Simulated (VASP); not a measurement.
# KMgF3: phonons from a supercell, part 2 of 4

Aim: the phonon dispersion and thermal properties of KMgF3. The start is a cell from a database of measured crystal structures.

VASP 6.6.1; PBEsol; plane waves and PAW (K_pv, Mg, F).

So far. Step 2 (Relax the host): The run ended after 2 ionic steps, 0.001 eV below its first step, once forces and stress met EDIFFG = -0.02. The relaxed cell has a = 3.993 Å (conventional setting).

## (3) Tight relaxation

Force constants are second derivatives, so residual forces and stress must first be far smaller than in an ordinary relaxation. Mesh or cutoff differ from the step before, as the input shows, which can move the cell too.

Input file INCAR:

```
SYSTEM = KMgF3
PREC = Accurate
ENCUT = 480
EDIFF = 1E-08
NELM = 120
ISMEAR = 0
SIGMA = 0.05
LREAL = .FALSE.
ALGO = Fast
GGA = PS
NBANDS = 21
LORBIT = 11
LWAVE = .FALSE.
LCHARG = .FALSE.
KPAR = 4
IBRION = 1
NSW = 30
ISIF = 3
EDIFFG = -0.002
POTIM = 0.4
```

Input file POSCAR:

```
KMgF3
1.0
    3.9932422192      0.0000000000      0.0000000000
    0.0000000000      3.9932422192      0.0000000000
    0.0000000000      0.0000000000      3.9932422192
K Mg F
1 1 3
Direct
    0.5000000000      0.5000000000      0.5000000000
    0.0000000000      0.0000000000      0.0000000000
    0.0000000000      0.0000000000      0.5000000000
    0.0000000000      0.5000000000      0.0000000000
    0.5000000000      0.0000000000      0.0000000000
```

Input file KPOINTS:

```
Automatic mesh
0
Gamma
7 7 7
0 0 0
```

The projector-augmented-wave data sets are K_pv, Mg and F (PBE family, release 64).

Launch:

```
mpirun -np 4 vasp_std
```

What it wrote:

```text
[banner, memory and clock lines left out]
running    4 mpi-ranks, on    1 nodes
 distrk:  each k-point on    1 cores,    4 groups
 distr:  one band on    1 cores,    1 groups

 POSCAR found type information on POSCAR K MgF
 POSCAR found :  3 types and       5 ions
 [... a notice as in an earlier step ...]

 LDA part: xc-table for (Slater+PW92), standard interpolation
 POSCAR, INCAR and KPOINTS ok, starting setup
 FFT: planning ... GRIDC
 FFT: planning ... GRID_SOFT
 FFT: planning ... GRID
 WAVECAR not read
 entering main loop
       N       E                     dE             d eps       ncg     rms          rms(c)
DAV:   1     0.209356516525E+03    0.20936E+03   -0.14963E+04   864   0.128E+03
DAV:   2    -0.151774401045E+02   -0.22453E+03   -0.21633E+03  1080   0.323E+02
DAV:   3    -0.269604880354E+02   -0.11783E+02   -0.11760E+02  1030   0.774E+01
DAV:   4    -0.270406834870E+02   -0.80195E-01   -0.80185E-01   920   0.713E+00
DAV:   5    -0.270412708309E+02   -0.58734E-03   -0.58734E-03  1032   0.566E-01    0.804E+00
RMM:   6    -0.251994088609E+02    0.18419E+01   -0.61673E+00   840   0.154E+01    0.318E+00
RMM:   7    -0.251915533478E+02    0.78555E-02   -0.30516E-01   840   0.313E+00    0.229E+00
RMM:   8    -0.251845818975E+02    0.69715E-02   -0.95963E-02   840   0.298E+00    0.468E-01
RMM:   9    -0.251798256903E+02    0.47562E-02   -0.13337E-02   840   0.776E-01    0.144E-01
RMM:  10    -0.251805824343E+02   -0.75674E-03   -0.71907E-03   840   0.575E-01    0.154E-01
RMM:  11    -0.251801507656E+02    0.43167E-03   -0.10843E-03   840   0.229E-01    0.369E-02
RMM:  12    -0.251801522208E+02   -0.14552E-05   -0.21336E-04   840   0.108E-01    0.520E-03
RMM:  13    -0.251801553002E+02   -0.30794E-05   -0.13145E-05   840   0.295E-02    0.165E-03
RMM:  14    -0.251801554301E+02   -0.12987E-06   -0.12484E-06   841   0.861E-03    0.910E-04
RMM:  15    -0.251801554671E+02   -0.37009E-07   -0.36770E-07   854   0.442E-03    0.167E-03
RMM:  16    -0.251801554446E+02    0.22542E-07   -0.76966E-08   761   0.200E-03    0.995E-04
RMM:  17    -0.251801554275E+02    0.17099E-07   -0.86449E-08   763   0.197E-03    0.598E-05
RMM:  18    -0.251801554294E+02   -0.19772E-08   -0.54226E-09   537   0.520E-04
   1 F= -.25180155E+02 E0= -.25180155E+02  d E =-.251802E+02
 BRION: g(F)=  0.000E+00 g(S)=  0.824E-03
 bond charge predicted
       N       E                     dE             d eps       ncg     rms          rms(c)
DAV:   1    -0.251860621998E+02   -0.59068E-02   -0.94521E-02   930   0.260E+00    0.582E-01
RMM:   2    -0.251808224151E+02    0.52398E-02   -0.20874E-02   840   0.978E-01    0.985E-02
RMM:   3    -0.251807290689E+02    0.93346E-04   -0.97363E-04   840   0.230E-01    0.415E-02
RMM:   4    -0.251806579311E+02    0.71138E-04   -0.22015E-04   840   0.124E-01    0.270E-02
RMM:   5    -0.251806521952E+02    0.57359E-05   -0.16404E-05   840   0.330E-02    0.152E-02
RMM:   6    -0.251806535226E+02   -0.13275E-05   -0.25554E-05   840   0.343E-02    0.748E-03
RMM:   7    -0.251806523571E+02    0.11655E-05   -0.41048E-06   840   0.141E-02    0.164E-03
RMM:   8    -0.251806523876E+02   -0.30442E-07   -0.48505E-07   813   0.520E-03    0.405E-04
RMM:   9    -0.251806524038E+02   -0.16185E-07   -0.21927E-08   592   0.105E-03    0.159E-04
RMM:  10    -0.251806524125E+02   -0.86911E-08   -0.64922E-09   546   0.504E-04
   2 F= -.25180652E+02 E0= -.25180652E+02  d E =-.496983E-03
 BRION: g(F)=  0.376E-66 g(S)=  0.352E-04 retain N=  1 mean eig= 1.26
 eig:   1.260
 bond charge predicted
       N       E                     dE             d eps       ncg     rms          rms(c)
DAV:   1    -0.251810406677E+02   -0.38826E-03   -0.64285E-03   895   0.676E-01    0.152E-01
RMM:   2    -0.251806855500E+02    0.35512E-03   -0.14405E-03   840   0.256E-01    0.254E-02
RMM:   3    -0.251806792203E+02    0.63297E-05   -0.64880E-05   840   0.593E-02    0.108E-02
RMM:   4    -0.251806745263E+02    0.46940E-05   -0.14649E-05   840   0.320E-02    0.694E-03
RMM:   5    -0.251806742290E+02    0.29736E-06   -0.11248E-06   840   0.862E-03    0.382E-03
RMM:   6    -0.251806745637E+02   -0.33472E-06   -0.15979E-06   840   0.861E-03    0.187E-03
RMM:   7    -0.251806745163E+02    0.47425E-07   -0.26121E-07   790   0.357E-03    0.398E-04
RMM:   8    -0.251806745216E+02   -0.53469E-08   -0.31284E-08   665   0.130E-03
   3 F= -.25180675E+02 E0= -.25180675E+02  d E =-.221091E-04
 BRION: g(F)=  0.355E-65 g(S)=  0.166E-14 retain N=  1 mean eig= 1.26
 eig:   1.260
 reached required accuracy - stopping structural energy minimisation
```

Elapsed: 36 s, on 4 MPI ranks of AMD EPYC 7R43, shared host; peak memory 0.65 GiB; 2.3 min of CPU time.

Parts of OUTCAR (step 3):

```text
  LATTYP: Found a simple cubic cell.
 ALAT       =     3.9932422192

The static configuration has the point symmetry O_h .

 Found     20 irreducible k-points:

   k-points           NKPTS =     20   k-points in BZ     NKDIM =     20   number of bands    NBANDS=     21

   ENCUT  =  480.0 eV  35.28 Ry    5.94 a.u.   7.13  7.13  7.13*2*pi/ulx,y,z

   NELECT =      30.0000    total number of electrons

 E-fermi :  -2.7683

 k-point     1 :       0.0000    0.0000    0.0000
  band No.  band energies     occupation
    ...
     11      -3.5818      2.00000
     12      -3.5818      2.00000
     13      -3.2784      2.00000
     14      -3.2784      2.00000
     15      -3.2784      2.00000
     16       4.1680      0.00000
     17       7.0031      0.00000
     18       7.0031      0.00000
     19       9.2902      0.00000
     20       9.2902      0.00000
    ...

 k-point     2 :       0.1429    0.0000    0.0000
  band No.  band energies     occupation
    ...
     11      -3.6248      2.00000
     12      -3.6248      2.00000
     13      -3.4804      2.00000
     14      -3.3196      2.00000
     15      -3.3196      2.00000
     16       4.5323      0.00000
     17       7.1952      0.00000
     18       7.2284      0.00000
     19       9.3995      0.00000
     20       9.4083      0.00000
    ...

  Total        0.0000003      0.0000003      0.0000003      0.0000000      0.0000000     -0.0000000
  in kB        0.0000068      0.0000068      0.0000068      0.0000000      0.0000000     -0.0000000
  external PRESSURE =       0.0000068 kB  Pullay stress =       0.0000000 kB

  energy-cutoff  :      480.00
  volume of cell :       63.33
      direct lattice vectors                 reciprocal lattice vectors
     3.985917994  0.000000000 -0.000000000     0.250883235  0.000000000  0.000000000
    -0.000000000  3.985917994  0.000000000    -0.000000000  0.250883235 -0.000000000
    -0.000000000  0.000000000  3.985917994     0.000000000 -0.000000000  0.250883235

 POSITION                                       TOTAL-FORCE (eV/Angst)
 -----------------------------------------------------------------------------------
      1.99296      1.99296      1.99296         0.000000      0.000000      0.000000
     -0.00000     -0.00000     -0.00000        -0.000000     -0.000000      0.000000
     -0.00000      0.00000      1.99296        -0.000000      0.000000      0.000000
     -0.00000      1.99296      0.00000        -0.000000     -0.000000      0.000000
      1.99296      0.00000     -0.00000        -0.000000     -0.000000      0.000000
 -----------------------------------------------------------------------------------
    total drift:                                0.000000     -0.000000      0.000000

  FREE ENERGIE OF THE ION-ELECTRON SYSTEM (eV)
  ---------------------------------------------------
  free  energy   TOTEN  =       -25.1806745216 eV

  energy  without entropy=      -25.1806745216  energy(sigma->0) =      -25.18067452

 total charge
# of ion       s       p       d       tot
------------------------------------------
    1        0.070   6.121   0.086   6.277
    2        0.128   0.162   0.080   0.370
    3        1.734   4.396   0.000   6.130
    4        1.734   4.396   0.000   6.130
    5        1.734   4.396   0.000   6.130
--------------------------------------------------
tot          5.398  19.473   0.166  25.037

[... 3 parts as in an earlier step ...]

[... 7 further parts left out ...]
```

CONTCAR:

```
KMgF3
   1.00000000000000
     3.9859179942324512    0.0000000000000000   -0.0000000000000000
    -0.0000000000000000    3.9859179942324512    0.0000000000000000
    -0.0000000000000000    0.0000000000000000    3.9859179942324512
  K               Mg              F
     1     1     3
Direct
     0.5000000000000000    0.5000000000000000    0.5000000000000000
    -0.0000000000000000   -0.0000000000000000    0.0000000000000000
    -0.0000000000000000    0.0000000000000000    0.5000000000000000
    -0.0000000000000000    0.5000000000000000    0.0000000000000000
     0.5000000000000000   -0.0000000000000000    0.0000000000000000
```

Relaxation path:

| step | energy less that of the first step (eV) | largest force (eV/Å) | pressure (GPa) | volume (Å³) |
| --- | --- | --- | --- | --- |
| 1 | 0.0000 | 0.0000 | -0.47 | 63.68 |
| 2 | -0.0005 | 0.0000 | -0.10 | 63.40 |
| 3 | -0.0005 | 0.0000 | 0.00 | 63.33 |

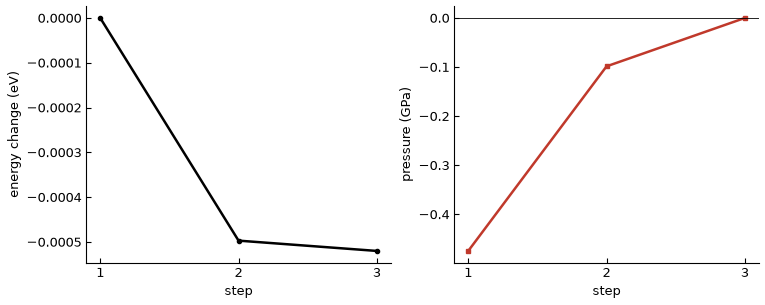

Energy and pressure along the relaxation.

| conventional cell, symmetrised | before | after | change |
| --- | --- | --- | --- |
| a (Å) | 3.993 | 3.986 | -0.2 % |
| b (Å) | 3.993 | 3.986 | -0.2 % |
| c (Å) | 3.993 | 3.986 | -0.2 % |
| volume (Å³/atom) | 12.74 | 12.67 | -0.5 % |

Final coordinates:

```cif
data_structure
_symmetry_space_group_name_H-M 'P 1'
_symmetry_Int_Tables_number 1
_cell_length_a 3.9859
_cell_length_b 3.9859
_cell_length_c 3.9859
_cell_angle_alpha 90.000
_cell_angle_beta 90.000
_cell_angle_gamma 90.000
_cell_volume 63.33
loop_
_atom_site_label
_atom_site_type_symbol
_atom_site_fract_x
_atom_site_fract_y
_atom_site_fract_z
_atom_site_occupancy
K1 K 0.50000 0.50000 0.50000 1
Mg2 Mg 0.00000 0.00000 0.00000 1
F3 F 0.00000 0.00000 0.50000 1
F4 F 0.00000 0.50000 0.00000 1
F5 F 0.50000 0.00000 0.00000 1
```

This step gave:

```yaml
electronic_cycles: 36
fermi_energy: -2.768 eV
pressure: 6.80e-7 GPa
gap_on_the_k_mesh: 7.152 eV
least_direct_gap_on_the_k_mesh: 7.446 eV
```

The run ended after 3 ionic steps, 0.001 eV below its first step, once forces and stress met EDIFFG = -0.002.

[end of part 2 of 4]

[Lines on the potential files, build, host, timing and source positions are cut from VASP's logs without a mark.]

[Logs are printed without paths, hosts, clocks, repeated set-up lines and the standing remarks that a program may print on its own settings, such as how far it seeks lower states.]

[Hosts, paths, dates, database ids (printed as entryN), source tags and the programs' standing remarks are cut or masked in the printed files.]

[Runs that stopped without an error message from VASP are left out.]
